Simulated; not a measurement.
Run report: H2O2, geometry relaxation

System: H2O2.
Method: RKS PBE0-D4/def2-TZVP.

Figures and captions count atoms from 1; the log counts them from 0 in places.

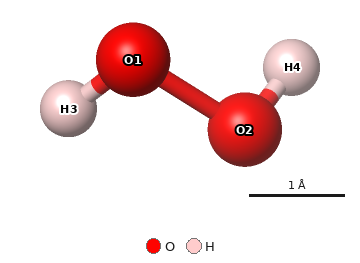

Figure 1. The starting structure (ball-and-stick view, seen at an oblique angle; atoms are numbered from 1 in the order of the input).

The input:
```yaml
crystal:
  periodic: [false, false, false]
  atoms:
    - {symbol: O, position_ang: [-0.022570, 0.465472, 0.543313]}
    - {symbol: O, position_ang: [-0.272368, -0.840538, 1.052278]}
    - {symbol: H, position_ang: [0.791671, 0.701908, 1.006468]}
    - {symbol: H, position_ang: [-1.112812, -0.701921, 1.507348]}
basis:
  gaussian: {orbitals: def2-TZVP}
hamiltonian: {xc: pbe0, dispersion: d4}
relax: {f_tol: 0.005, max_steps: 200}
```

Command:
```bash
dft run in.yaml --threads 4 --pin off --events-out ev --progress --plain --max-ram 9574MiB
```

What the program printed:
```
Functional definition: PBE0
  name "PBE0"
  cite "Adamo & Barone, J. Chem. Phys. 110, 6158 (1999) doi:10.1063/1.478522"
  cite "Perdew, Burke & Ernzerhof, Phys. Rev. Lett. 77, 3865 (1996) doi:10.1103/PhysRevLett.77.3865"
  parent pbe
  parameter a = 0.25
  parameter kappa = 0.804
  parameter beta = 0.06672455060314922
  exchange = (1 - a)*pbe_x(kappa = kappa, mu = beta*pi^2/3) + a*exact_x
  correlation = pbe_c(beta = beta)
390 factors; their error is unknown
mean field evaluation 1: about -4119.0670 eV, gradient 3.7e1 eV
mean field evaluation 2: about -4118.2501 eV, gradient 4.4e1 eV
mean field evaluation 4: about -4121.2897 eV, gradient 3.0e-1 eV
mean field evaluation 8: about -4121.2948 eV, gradient 1.5e-2 eV
mean field -4121.29478676 eV, -151.4547898994 hartree, gradient 1.9e-5 eV, S^2 0.000000; 0 other end points of the search recorded, 0 dependent functions left out
the calculation of the forces begins
reference -4121.29480229 eV, -151.4547904702 hartree; 9, 9 occupied and 65, 65 virtual orbitals, 390 factors
relax step   1: F+E_penalty+E_count = -4121.30950164 eV  Δ(F+E_penalty+E_count) = +0.000e0 eV  max|allowed force component| = 1.061e-1 eV/Å  Δτ_max = 0.0000 Å  (23 SCF iters, accepted)
these checks for a lower state are left out or cut short: starts, cluster_reference, orbital_swaps, neighbouring_geometries, increment
390 factors; their error is unknown
mean field evaluation 16: about -4121.2905 eV, gradient 1.2e-3 eV
mean field -4121.29547658 eV, -151.4548152500 hartree, gradient 1.7e-5 eV, S^2 0.000000; 0 other end points of the search recorded, 0 dependent functions left out
the calculation of the forces begins
reference -4121.29549210 eV, -151.4548158204 hartree; 9, 9 occupied and 65, 65 virtual orbitals, 390 factors
relax step   2: F+E_penalty+E_count = -4121.31019213 eV  Δ(F+E_penalty+E_count) = -6.905e-4 eV  max|allowed force component| = 4.994e-2 eV/Å  Δτ_max = 0.0087 Å  (29 SCF iters, accepted)
these checks for a lower state are left out or cut short: starts, cluster_reference, orbital_swaps, neighbouring_geometries, increment
390 factors; their error is unknown
mean field -4121.29567423 eV, -151.4548225134 hartree, gradient 1.7e-5 eV, S^2 0.000000; 0 other end points of the search recorded, 0 dependent functions left out
the calculation of the forces begins
reference -4121.29568975 eV, -151.4548230838 hartree; 9, 9 occupied and 65, 65 virtual orbitals, 390 factors
relax step   3: F+E_penalty+E_count = -4121.31039144 eV  Δ(F+E_penalty+E_count) = -1.993e-4 eV  max|allowed force component| = 1.400e-2 eV/Å  Δτ_max = 0.0080 Å  (28 SCF iters, accepted)
these checks for a lower state are left out or cut short: starts, cluster_reference, orbital_swaps, neighbouring_geometries, increment
390 factors; their error is unknown
mean field evaluation 32: about -4121.2957 eV, gradient 9.3e-5 eV
mean field -4121.29567938 eV, -151.4548227026 hartree, gradient 1.9e-5 eV, S^2 0.000000; 0 other end points of the search recorded, 0 dependent functions left out
the calculation of the forces begins
reference -4121.29569490 eV, -151.4548232731 hartree; 9, 9 occupied and 65, 65 virtual orbitals, 390 factors
relax step   4: F+E_penalty+E_count = -4121.31039709 eV  Δ(F+E_penalty+E_count) = -5.654e-6 eV  max|allowed force component| = 2.776e-3 eV/Å  Δτ_max = 0.0012 Å  (29 SCF iters, accepted)
```

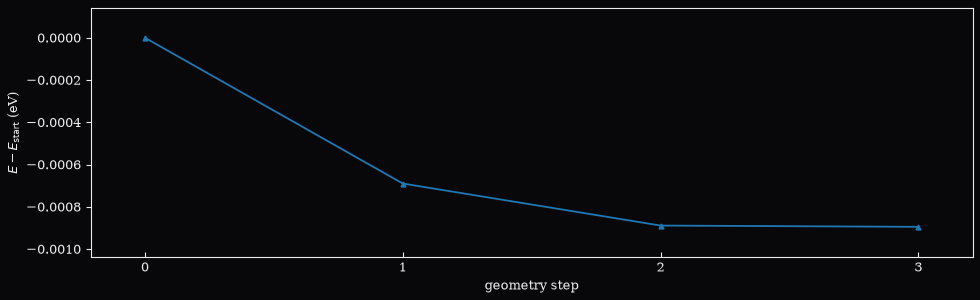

Figure 2. Progress of the relaxation, step by step (the first geometry is step 0 here and step 1 in the log).

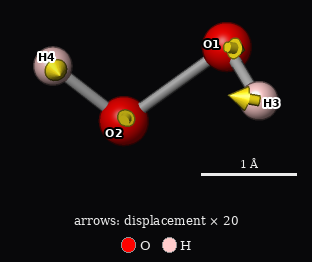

Figure 3. The starting structure with the displacements as yellow arrows, magnified 20 times (ball-and-stick view, seen at a tilt). The two geometries are laid on each other by the best rigid fit. The atom that moves furthest after the best rigid fit is H3 (0.018 Å). By element the largest moves are H 0.018 Å, O 0.014 Å. Over 3 geometry steps the energy falls by 0.001 eV. The largest force component goes from 0.11 to 0.0028 eV/Å. (Atoms are counted from 1 in the order of the input.)

```
390 factors; their error is unknown
mean field -4121.29567938 eV, -151.4548227026 hartree, gradient 2.1e-5 eV, S^2 0.000000; 1 other end points of the search recorded, 0 dependent functions left out
the calculation of the forces begins
reference -4121.29569490 eV, -151.4548232731 hartree; 9, 9 occupied and 65, 65 virtual orbitals, 390 factors
Total energy: -4121.31041262 eV, -151.4553641391 hartree
Atom 0 at    -0.017696     0.463063     0.530630 Å, force     0.002597    -0.000458     0.000430 eV/Å
Atom 1 at    -0.275679    -0.842267     1.042523 Å, force    -0.002410    -0.000546    -0.000617 eV/Å
Atom 2 at     0.780091     0.698738     1.019409 Å, force     0.000657     0.002776    -0.000903 eV/Å
Atom 3 at    -1.102795    -0.694614     1.516845 Å, force    -0.000844    -0.001772     0.001091 eV/Å
Dipole moment:    -0.010955     0.143162     0.359633 e Å
```

Trajectory as extended XYZ (Å, eV, eV/Å), 4 frames, from step=1 to step=4:
```
4
Properties=species:S:1:pos:R:3:forces:R:3 step=1 energy=-4121.30950
O    -0.0226    0.4655    0.5433    0.0441   0.1061  -0.0519
O    -0.2724   -0.8405    1.0523   -0.0298  -0.0319   0.0511
H     0.7917    0.7019    1.0065   -0.0688  -0.0681   0.0100
H    -1.1128   -0.7019    1.5073    0.0545  -0.0060  -0.0093
4
Properties=species:S:1:pos:R:3:forces:R:3 step=2 energy=-4121.31019
O    -0.0207    0.4647    0.5373    0.0241   0.0499  -0.0274
O    -0.2734   -0.8410    1.0481   -0.0135  -0.0224   0.0187
H     0.7860    0.6996    1.0125   -0.0259  -0.0221   0.0052
H    -1.1079   -0.6983    1.5114    0.0153  -0.0055   0.0035
4
Properties=species:S:1:pos:R:3:forces:R:3 step=3 energy=-4121.31039
O    -0.0179    0.4637    0.5311   -0.0017  -0.0140   0.0067
O    -0.2755   -0.8422    1.0433   -0.0007   0.0113  -0.0046
H     0.7809    0.6988    1.0186   -0.0017   0.0008  -0.0003
H    -1.1036   -0.6954    1.5164    0.0042   0.0019  -0.0018
4
Properties=species:S:1:pos:R:3:forces:R:3 step=4 energy=-4121.31040
O    -0.0177    0.4631    0.5306    0.0026  -0.0005   0.0004
O    -0.2757   -0.8423    1.0425   -0.0024  -0.0005  -0.0006
H     0.7801    0.6987    1.0194    0.0007   0.0028  -0.0009
H    -1.1028   -0.6946    1.5168   -0.0008  -0.0018   0.0011
```

Summary:

```json
{"quantity": "outcome", "value": "converged"}
{"quantity": "total energy", "value": "−4121.3104 eV"}
{"quantity": "mean-field energy", "value": "−4121.2957 eV"}
{"quantity": "dispersion energy", "value": "−0.0147 eV"}
{"quantity": "SCF solution under orbital rotations", "value": "stable"}
{"quantity": "largest force (length of the vector) at the end", "value": "0.003 eV/Å"}
{"quantity": "dipole moment", "value": "1.86 D"}
{"quantity": "hardware", "value": "4 threads of Arm Neoverse V1, 23 GiB of memory available, shared host"}
{"quantity": "wall time", "value": "1.4 s (CPU time 4.3 s)"}
{"quantity": "peak memory", "value": "0.4 GiB"}
```
